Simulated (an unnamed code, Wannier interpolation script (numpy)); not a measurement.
# Strain and the Hall conductivities of FeNi

How sensitive is the Hall response of FeNi to the lattice?

Calculated with the unnamed code; PBE, plane waves, spinors with spin–orbit coupling; Wannier interpolation.

## (1) The starting structure

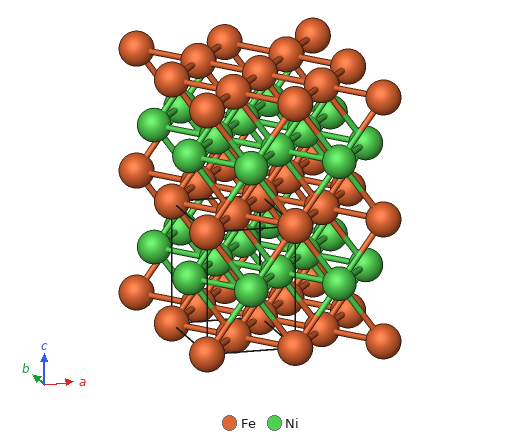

The cell as given, slightly off an axis (iron orange, nickel green). 2×2×2 cells are drawn. This picture shows the conventional cell, with its axes. Some periodic images of atoms are drawn too.

Structure file:

```cif
data_structure
_symmetry_space_group_name_H-M 'P 1'
_symmetry_Int_Tables_number 1
_cell_length_a 2.4476
_cell_length_b 2.4476
_cell_length_c 3.9493
_cell_angle_alpha 90.000
_cell_angle_beta 90.000
_cell_angle_gamma 108.094
_cell_volume 22.49
loop_
_atom_site_label
_atom_site_type_symbol
_atom_site_fract_x
_atom_site_fract_y
_atom_site_fract_z
_atom_site_occupancy
Fe1 Fe 0.00000 0.00000 0.00000 1
Ni2 Ni 0.50000 0.50000 0.50000 1
```

The cell is taken from the Materials Project. The cell comes from a database of computed structures and need not be a phase that has been made.

## (2) Self-consistent run, the unnamed code

Without spin–orbit coupling the anomalous Hall conductivity of a collinear magnet vanishes, so the run uses two-component states. It also sets the energy scale for the windows of the Wannier step. With the coupling on, the direction of the moments lowers the symmetry and decides which components may be finite. A path through the zone is solved too, as a test for the model.

Starting order: parallel moments, majority spin along (0.00, 0.00, 1.00).

input.yaml reads:

```yaml
crystal:
  lattice:
    - [1.437016, -1.981312, 0.0]
    - [1.437016, 1.981312, 0.0]
    - [0.0, 0.0, 3.949288]
  atoms:
    - { symbol: Fe, position: [0.0, 0.0, 0.0], spin: 2.8, spin_axis: [0.0, 0.0, 1.0] }
    - { symbol: Ni, position: [0.5, 0.5, 0.5], spin: 1.0, spin_axis: [0.0, 0.0, 1.0] }
kpoints:
  mp_grid: { grid: [9, 9, 5] }
  band_path:
    path:
      - [0.0, 0.0, 0.0]
      - [-0.5, 0.5, 0.0]
      - [-0.3815096059, 0.6184903941, 0.0]
      - [0.3815096059, 0.3815096059, 0.0]
      - [0.0, 0.0, 0.0]
      - [0.0, 0.0, 0.5]
    npoints: 15
scf:
  occupations: { method: fermi_dirac, width: 0.05 }
  n_extra_bands: 20
  max_iter: 120
hamiltonian:
  xc: pbe
  pseudopotentials: { kind: nc_fr }
magnetization:
  noncollinear: true
  spin_orbit: true
basis:
  ecutwfc: 1070.0
output:
  write_bands: true
  eigenvalues: true
checkpoint:
  write: ck
```

The run is started by

```sh
$ dft run input.yaml --threads 2 --pin off --max-ram 5120MiB --backend cpu --events-out ev --progress --plain --runs-dir out
```

Numbers of over 12 decimals in the logs are rounded to 6 here.

Log:

```text
Warning: basis.ecutwfc = 1070 eV is below the records' recommended 1333.357926 eV, and the density's cutoff is lower with it unless basis.ecutrho_ratio is high enough to keep the records' density cutoff: compare with a run at a higher cutoff
scf.n_extra_bands = 20 over 34 filled bands (N_el = 34.0): the run solves 54 bands
Engine: dft, aarch64-unknown-linux-gnu
Pseudopotentials: kind: nc_fr
[...]
k-point 0: bands = [... 30 lower, 17.4368, 17.6581, 18.0740, 18.2337, 18.3768, 18.7672, 18.7799, 20.2277, ... 16 higher]
  k-point 1: bands = [... 30 lower, 17.3754, 17.4800, 17.5623, 17.7437, 17.9789, 18.0721, 18.5008, 20.1746, ... 16 higher]
  k-point 2: bands = [... 30 lower, 17.2636, 17.3293, 17.3952, 17.5918, 17.7623, 18.0643, 18.0935, 19.6995, ... 16 higher]
  k-point 74: bands = [... 30 lower, 17.9094, 18.2575, 18.5527, 18.9726, 19.4375, 20.9696, 21.3094, 22.2519, ... 16 higher]
[key lines of the parts left out:]
SCF converged after 14 iterations
Magnetization: |M| = 3.2559 μB,  M = (-0.0000, +0.0000, +3.2559) μB
Free energy (F): -7975.274665 eV
Fermi energy:    18.601184 eV
```

Wall time 85 s (2 threads of Arm Neoverse V1, shared host); peak memory 0.66 GiB; 2.8 min of CPU time.

Numbers from this step:

| Item | Value |
| --- | --- |
| Fermi energy | 18.60 eV |
| magnetization | 3.256 μB |

The run ends ferromagnetic, in the typed pattern.

The cutoff lies under the one recommended for these potentials, to save time; total energies need not be converged at it.

## (3) The Wannier set

Hall sums need up to millions of k-points, far too many to solve directly. Wannier functions carry the Hamiltonian from a coarse mesh to any point. States in the frozen window are kept exactly on the mesh, and the wide outer window gives the s and p orbitals states to project on.

Trial orbitals: Fe 4s, Fe 4p, Fe 3d, Ni 4s, Ni 4p and Ni 3d (36 spinor functions). The windows are counted from the Fermi energy of the run before: outer to 48.0 eV above it, frozen to 3.0 eV.

input.yaml, the sections that differ from step 2:

```yaml
kpoints:
  mp_grid: { grid: [9, 9, 5] }
checkpoint:
  read: ck
  post_process_only: true
output:
  wannier:
    kmesh: [6, 6, 4]
    projections:
      - { species: Fe, l: s, shell: 4 }
      - { species: Fe, l: p, shell: 4 }
      - { species: Fe, l: d, shell: 3 }
      - { species: Ni, l: s, shell: 4 }
      - { species: Ni, l: p, shell: 4 }
      - { species: Ni, l: d, shell: 3 }
    seedname: w
    disentanglement: { window: [9.47, 66.6], frozen_window: [9.47, 21.6] }
# crystal, scf, hamiltonian, magnetization, basis: as in step 2
```

Log:

```text
[...]
Fe: the file doesn't list 4p, so it is added from the neutral free atom
Ni: the file doesn't list 4p, so it is added from the neutral free atom
[...]
Crystal: 2 atoms, lattice volume = 22.489 Å³
Basis set: ecut = 1070 eV, 1821 PW (Γ)
Bands: 54, of which v1, the nominal top of the filled ones, is band 34 counted from 1 (33 counted from 0)
Symmetry: 4 space group operations + 4 with time reversal
[...]
--- Band table (eV; the first three rows and the last of 75) ---
  k-point 0: bands = [... 30 lower, 17.4368, 17.6581, 18.0740, 18.2337, 18.3768, 18.7672, 18.7799, 20.2277, ... 16 higher]
  k-point 1: bands = [... 30 lower, 17.3754, 17.4800, 17.5623, 17.7437, 17.9789, 18.0721, 18.5008, 20.1746, ... 16 higher]
  k-point 2: bands = [... 30 lower, 17.2636, 17.3293, 17.3952, 17.5918, 17.7623, 18.0643, 18.0935, 19.6995, ... 16 higher]
  k-point 74: bands = [... 30 lower, 17.9094, 18.2575, 18.5527, 18.9726, 19.4375, 20.9696, 21.3094, 22.2519, ... 16 higher]
[key lines of the parts left out:]
Magnetization: |M| = 3.2559 μB,  M = (-0.0000, -0.0000, +3.2559) μB
Free energy (F): -7975.274665 eV
Fermi energy:    18.601184 eV
```

Wall time 3.3 min (2 threads); peak memory 1.7 GiB; 6.4 min of CPU time.

The run warns that some states missed the solver's threshold; the test on the path below shows whether that reached the model.

The run wrote the overlaps, projections and energies for the next step.

## (4) Interpolation on dense meshes

Now the model is summed over the zone. Several meshes show the convergence; the finer ones use the symmetry of the state to skip equivalent points.

A script picks the subspace from the projections, lowers the spread by a short descent, and takes spin and orbital operators from the orthonormalised projections. Pairs of states closer than 0.02 eV are damped in the spin and orbital sums (the key broadening serves the optics alone). Meshes are rounded to multiples of the Wannier mesh, and the results are averaged over the point group, which imposes its zeros and equalities. The tops of the windows are set anew from the energies on the Wannier mesh. Vectors are given as (σ_yz, σ_zx, σ_xy). The axis is that of the majority spin, which the programs print as a positive magnetization (up less down electrons); the magnetic moment of electrons points against their spin, so papers that count along it give the other sign.

berry.in reads:

```
seed = w
model = projections
fermi_energy = 18.60118
temperature = 300
threads = 2
electrons = 18
moments = 0.000 -0.000 2.580  -0.000 0.000 0.677
meshes = 12 12 8  30 30 20  42 42 28
reduce_mesh = true
outer_window = 9.47 65.64
frozen_window = 9.47 21.60
subspace_iterations = 15
spread_steps = 150
start = atomic
broadening = 0.1
plane = -0.5 -0.0 -0.5  1 0 0  0 0 1
plane_points = 61
node_window = 0.2
node_mesh = 14
tight_binding_limit = true
bands_file = bands.tsv
path = 0 0 0  -0.5 0.5 0  -0.38150961 0.61849039 0  0.38150961 0.38150961 0  0 0 0  0 0 0.5
check_window = 1.5
```

The run is started by

```sh
$ python berry.py berry.in
```

Log:

```text
Wannier interpolation of Berry-phase quantities

 bands 88, functions 36, k-points 144 (6 6 4), neighbours 8
 states in the outer window: 54 to 71; frozen: 20 to 24
 subspace: Omega_I = 20.0578 A^2 after 15 iterations; least singular value of the projections 7.67e-02; spread descent 45 steps; share on the trial orbitals 0.9909
 total spread 32.5842 A^2
   n      centre (A)                     spread (A^2)
   1    0.0000    0.0000    0.0000     1.3414
   2    0.0000    0.0000    0.0000     1.3646
   3    0.0000    0.0000    0.0000     1.5414
   4    0.0000    0.0000    0.0000     1.5887
   5    0.0000    0.0000    0.0000     1.5456
   6    0.0000    0.0000    0.0000     1.5979
[...]
sums are averaged over 8 operations of the point group (4 with time reversal)
 Fermi level of the model for 18 electrons at 300 K: 18.5768 eV (-24 meV from the typed one)

 bands on the path within 1.5 eV of the Fermi level: miss against the run's own, r.m.s. 5.4 meV, largest 50 meV (1448 levels)
 model ready after 22 s

 anomalous Hall conductivity at the Fermi level (S/cm)
   mesh            T = 0: yz          zx          xy    |  T: yz          zx          xy       seconds   points summed
   12   12    8          0.0         0.0      -313.3  |         0.0         0.0      -311.0       1.9      1152
   30   30   20          0.0         0.0     -1131.7  |         0.0         0.0      -852.4       5.9      3888
   42   42   28          0.0         0.0      -451.4  |         0.0         0.0      -675.4      13.6      9216
 mesh 12 12 8: spin Hall z:xy x:yz y:zx      91.1     579.3     -24.0; orbital     549.2    1914.2    1226.3; Nernst   0.000   0.000   0.527
 mesh 30 30 20: spin Hall z:xy x:yz y:zx    -127.3     414.4     363.7; orbital     506.0    1920.9     947.9; Nernst   0.000   0.000  -1.247
 mesh 42 42 28: spin Hall z:xy x:yz y:zx      -8.3     405.4     193.3; orbital     506.9    1913.4     993.8; Nernst   0.000   0.000  -1.172
 without the off-diagonal position elements, mesh 30 30 20, at T:         0.0         0.0      -848.7
 largest part removed by the averaging on the shifted mesh 12 12 8 (noise of model and mesh): ahc 75, shc 547, ohc 303

 at the Fermi level, T = 300 K: states below 18.002, density of states 1.865 /eV a cell
 anomalous Nernst conductivity yz zx xy (A/(m K)):     0.000     0.000    -1.172
 plasma energies xx yy zz (eV):    6.434    6.470    5.656
 spin moment of the model (muB):    0.000    0.000    3.325
 orbital moment about the atoms (muB):   0.0000   0.0000   0.1004
 spin Hall conductivity ((hbar/e) S/cm); rows current, columns field
   x         0.0        0.0        0.0
             0.0        0.0      405.4
             0.0      -77.4        0.0
   y         0.0        0.0    -1106.9
             0.0        0.0        0.0
           193.3        0.0        0.0
   z         0.0       -8.3        0.0
            -6.0        0.0        0.0
             0.0        0.0        0.0
 orbital (atom-centred) Hall conductivity ((hbar/e) S/cm); rows current, columns field
   x         0.0        0.0        0.0
             0.0        0.0     1913.4
             0.0     -844.1        0.0
   y         0.0        0.0     -770.6
             0.0        0.0        0.0
           993.8        0.0        0.0
   z         0.0      506.9        0.0
          -998.9        0.0        0.0
             0.0        0.0        0.0
[...]
curvature map on 61 x 61 points: largest |Omega| x y z (A^2)      160.0      167.3      308.2

 touching points of neighbouring bands within 0.2 eV: 40 found (17 s; the search isn't exhaustive)
    k (fractional)              lower band  E-EF (eV)  Chern number
  -0.4915   0.0108   0.5000       19       0.042 line or unresolved
   0.0108  -0.4915   0.5000       19       0.042 line or unresolved
  -0.3481  -0.2004   0.0000       18       0.106 line or unresolved
  -0.2004  -0.3481   0.0000       18       0.106 line or unresolved
  -0.0127  -0.0127   0.0739       20       0.106 line or unresolved
  -0.1551  -0.0231  -0.3134       20       0.158 line or unresolved
  -0.0231  -0.1551  -0.3134       20       0.158 line or unresolved
  -0.2552  -0.3060   0.0000       18       0.126 line or unresolved
   0.1599   0.3625   0.0000       18      -0.066 line or unresolved
   0.3625   0.1599   0.0000       18      -0.066 line or unresolved
   0.0731  -0.4083   0.0000       18      -0.144 line or unresolved
  -0.4083   0.0731   0.0000       18      -0.144 line or unresolved
  -0.3386   0.4354   0.0000       16       0.020 line or unresolved
   0.4354  -0.3386   0.0000       16       0.020 line or unresolved
   0.2221  -0.4770  -0.5000       17       0.104 line or unresolved
  -0.4770   0.2221  -0.5000       17       0.104 line or unresolved
   0.4753  -0.0462  -0.5000       18       0.108 line or unresolved
  -0.0462   0.4753  -0.5000       18       0.108 line or unresolved
  -0.0231  -0.1551   0.3134       20       0.158 line or unresolved
  -0.1551  -0.0231   0.3134       20       0.158 line or unresolved
   0.1765   0.1423   0.5000       19      -0.156 line or unresolved
  -0.4861   0.0247   0.5000       17      -0.020 line or unresolved
   0.0247  -0.4861  -0.5000       17      -0.020 line or unresolved
  -0.2223   0.2223   0.3732       20       0.176       +1
   0.2223  -0.2223   0.3732       20       0.176       +1
  -0.4764   0.0452  -0.5000       18       0.105 line or unresolved
   0.0452  -0.4764  -0.5000       18       0.105 line or unresolved
   0.4553  -0.2171  -0.5000       17       0.027 line or unresolved
  -0.2171   0.4553  -0.5000       17       0.027 line or unresolved
   0.1551   0.0231   0.3134       20       0.158 line or unresolved
   0.0231   0.1551   0.3134       20       0.158 line or unresolved
   0.5000  -0.5000   0.2471       15      -0.184 line or unresolved
  -0.0085  -0.1261   0.0000       19      -0.164 line or unresolved
  -0.1261  -0.0085   0.0000       19      -0.164 line or unresolved
  -0.1222   0.3783   0.0000       18      -0.083 line or unresolved
   0.3783  -0.1222   0.0000       18      -0.083 line or unresolved
  -0.2040  -0.1166   0.5000       19      -0.160 line or unresolved
  -0.1166  -0.2040   0.5000       19      -0.160 line or unresolved
   0.1551   0.0231  -0.3134       20       0.158 line or unresolved
   0.0231   0.1551  -0.3134       20       0.158 line or unresolved

 done after 71 s
```

Elapsed: 71 s, on 2 threads; peak memory 0.71 GiB.

Counting electrons on the dense mesh moves the Fermi energy by -24 meV from the typed one; the mesh and smearing of the self-consistent run and the miss of the model all enter. All sums of the script use the moved value.

The model follows the run's bands within 1.5 eV of the Fermi energy to 5.4 meV r.m.s. and 50 meV at worst, inside the 50 and 400 meV that were set as limits.

On the meshes from coarse to fine the Hall conductivity along the spin axis at 300 K reads -311, -852 and -675 S/cm. The last step changes it by about 26 %, so the sum is not converged.

On the meshes from coarse to fine the spin Hall component z:xy at 300 K reads 91, -127 and -8 (hbar/e) S/cm. The value is small, and the last step changes it by about 119.

T = 300 K, mesh [42, 42, 28]. The anomalous Hall conductivity, xy by shift of the Fermi energy, zero at the neutral filling:

| shift of the Fermi energy (eV) | anomalous Hall conductivity, xy (S/cm) |
| --- | --- |
| -1.4 | -565 |
| -1.2 | -1383 |
| -1.0 | -1112 |
| -0.8 | -946 |
| -0.6 | -997 |
| -0.4 | -600 |
| -0.2 | -562 |
| 0.0 | -675 |
| 0.2 | -534 |
| 0.4 | -243 |
| 0.6 | -64.6 |
| 0.8 | 83.7 |
| 1.0 | 132 |
| 1.2 | -193 |
| 1.4 | -91.1 |

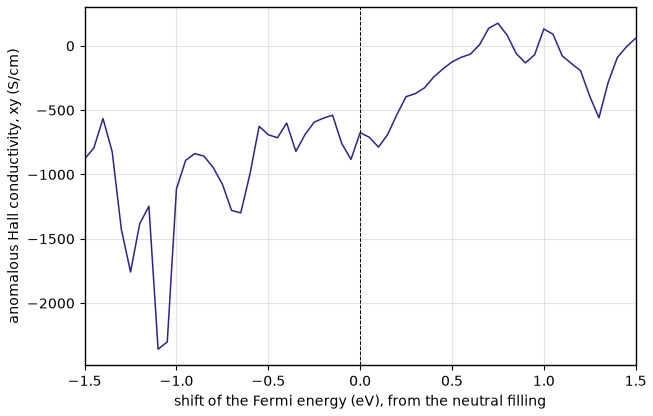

Anomalous Hall conductivity, xy, plotted against shift of the Fermi energy.

T = 300 K, mesh [42, 42, 28]. Table of spin Hall conductivity, z:xy by shift of the Fermi energy, zero at the neutral filling:

| shift of the Fermi energy (eV) | spin Hall conductivity, z:xy ((hbar/e) S/cm) |
| --- | --- |
| -1.4 | 25.5 |
| -1.2 | 575 |
| -1.0 | 196 |
| -0.8 | 94.2 |
| -0.6 | 421 |
| -0.4 | 322 |
| -0.2 | 107 |
| 0.0 | -8.30 |
| 0.2 | 9 |
| 0.4 | 53.4 |
| 0.6 | 100 |
| 0.8 | 125 |
| 1.0 | 115 |
| 1.2 | -5.70 |
| 1.4 | 15.6 |

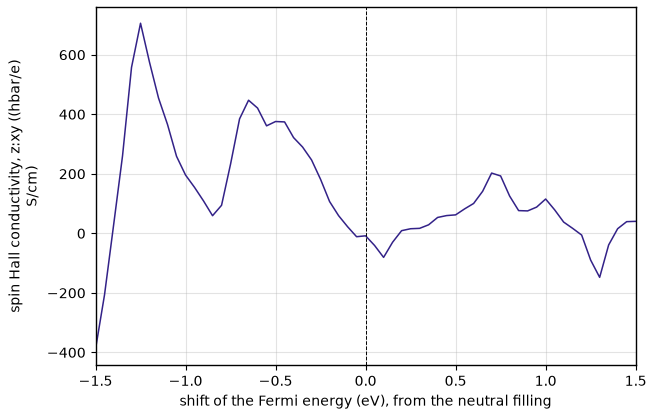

Spin Hall conductivity, z:xy, plotted against shift of the Fermi energy.

## (5) SCF on spinors, the unnamed code

The cell is changed (axial strain -0.040, counted from the unstrained cell), and the chain is run anew.

Starting order: parallel moments, majority spin along (0.00, 0.00, 1.00).

The cell differs from the one that the last finished run ended in (a 2.448 → 2.498 Å, b 2.448 → 2.498 Å, c 3.949 → 3.791 Å).

input.yaml, the sections that differ from step 3:

```yaml
crystal:
  lattice:
    - [1.46664831, -2.02216809, 0.0]
    - [1.46664831, 2.02216809, 0.0]
    - [0.0, 0.0, 3.79131648]
  atoms:
    - { symbol: Fe, position: [0.0, 0.0, 0.0], spin: 2.8, spin_axis: [0.0, 0.0, 1.0] }
    - { symbol: Ni, position: [0.5, 0.5, 0.5], spin: 1.0, spin_axis: [0.0, 0.0, 1.0] }
kpoints:
  mp_grid: { grid: [9, 9, 6] }
  band_path:
    path:
      - [0.0, 0.0, 0.0]
      - [-0.5, 0.5, 0.0]
      - [-0.3815096056, 0.6184903944, 0.0]
      - [0.3815096056, 0.3815096056, 0.0]
      - [0.0, 0.0, 0.0]
      - [0.0, 0.0, 0.5]
    npoints: 15
output:
  write_bands: true
  eigenvalues: true
checkpoint:
  write: ck
# scf, hamiltonian, magnetization, basis: as in step 3
```

The run is started by

```sh
$ dft run input.yaml --threads 2 --pin off --max-ram 5120MiB --backend cpu --events-out ev --progress --plain --runs-dir out
```

Log:

```text
[...]
Crystal: 2 atoms, lattice volume = 22.489 Å³
Basis set: ecut = 1070 eV, 1789 PW (Γ)
Bands: 54, of which v1, the nominal top of the filled ones, is band 34 counted from 1 (33 counted from 0)
Symmetry: 4 space group operations + 4 with time reversal
[...]
k-points: 100 of 486 (time reversal used)
[...]
k-point 0: bands = [... 30 lower, 17.4176, 17.8847, 17.9885, 18.3685, 18.6275, 19.5143, 19.5552, 20.2508, ... 16 higher]
  k-point 1: bands = [... 30 lower, 17.4336, 17.7965, 17.9751, 18.0853, 18.1967, 18.2978, 19.0442, 20.1895, ... 16 higher]
  k-point 2: bands = [... 30 lower, 17.2177, 17.3202, 17.5125, 17.5893, 17.7321, 17.9649, 18.5463, 19.7456, ... 16 higher]
  k-point 99: bands = [... 30 lower, 17.7932, 18.0411, 18.2166, 18.8432, 19.4361, 20.8350, 22.2245, 22.3756, ... 16 higher]
[key lines of the parts left out:]
SCF converged after 16 iterations
Magnetization: |M| = 3.3470 μB,  M = (+0.0000, +0.0000, +3.3470) μB
Free energy (F): -7975.253396 eV
Fermi energy:    18.651515 eV
```

Run time: 1.9 min. Hardware: 2 threads; peak memory 0.78 GiB; 3.7 min of CPU time.

Read from the output:

- Fermi energy: 18.65 eV
- magnetization: 3.347 μB

The run ends ferromagnetic, in the typed pattern.

## (6) Overlaps and projections

The Wannier step is made anew for this run.

Trial orbitals: Fe 4s, Fe 4p, Fe 3d, Ni 4s, Ni 4p and Ni 3d (36 spinor functions). The windows are counted from the Fermi energy of the run before: outer to 48.0 eV above it, frozen to 3.0 eV.

input.yaml, the sections that differ from step 5:

```yaml
kpoints:
  mp_grid: { grid: [9, 9, 6] }
checkpoint:
  read: ck
  post_process_only: true
output:
  wannier:
    kmesh: [6, 6, 4]
    projections:
      - { species: Fe, l: s, shell: 4 }
      - { species: Fe, l: p, shell: 4 }
      - { species: Fe, l: d, shell: 3 }
      - { species: Ni, l: s, shell: 4 }
      - { species: Ni, l: p, shell: 4 }
      - { species: Ni, l: d, shell: 3 }
    seedname: w
    disentanglement: { window: [9.46, 66.65], frozen_window: [9.46, 21.65] }
# crystal, scf, hamiltonian, magnetization, basis: as in step 5
```

Log:

```text
[...]
Fe: the file doesn't list 4p, so it is added from the neutral free atom
Ni: the file doesn't list 4p, so it is added from the neutral free atom
[...]
Crystal: 2 atoms, lattice volume = 22.489 Å³
Basis set: ecut = 1070 eV, 1789 PW (Γ)
Bands: 54, of which v1, the nominal top of the filled ones, is band 34 counted from 1 (33 counted from 0)
Symmetry: 4 space group operations + 4 with time reversal
[...]
--- Band table (eV; the first three rows and the last of 100) ---
  k-point 0: bands = [... 30 lower, 17.4176, 17.8847, 17.9885, 18.3685, 18.6275, 19.5143, 19.5552, 20.2508, ... 16 higher]
  k-point 1: bands = [... 30 lower, 17.4336, 17.7965, 17.9751, 18.0853, 18.1967, 18.2978, 19.0442, 20.1895, ... 16 higher]
  k-point 2: bands = [... 30 lower, 17.2177, 17.3202, 17.5125, 17.5893, 17.7321, 17.9649, 18.5463, 19.7456, ... 16 higher]
  k-point 99: bands = [... 30 lower, 17.7932, 18.0411, 18.2166, 18.8432, 19.4361, 20.8350, 22.2245, 22.3756, ... 16 higher]
[key lines of the parts left out:]
Magnetization: |M| = 3.3470 μB,  M = (+0.0000, -0.0000, +3.3470) μB
Free energy (F): -7975.253396 eV
Fermi energy:    18.651515 eV
```

Wall time 3.7 min (2 threads); peak memory 1.7 GiB.

The run warns that some states missed the solver's threshold; the test on the path below shows whether that reached the model.

The run wrote the overlaps, projections and energies for the next step.

(Part 1 of 2 ends here.)

[Logs and program files are shortened in this print: banners, set-up blocks, solver, clock and traceback lines can be left out without a mark of their own.]

[Logs are printed without paths, hosts, clocks, repeated set-up lines and the standing remarks that a program may print on its own settings, such as how far it seeks lower states.]

[Hosts, paths, dates, database ids (printed as entryN), source tags and the programs' standing remarks are cut or masked in the printed files.]

[Where a cell is said to come from a database of computed structures, the database is the Materials Project.]

[Lattice constants of own cells that a recipe calls measured were typed without a cited source.]
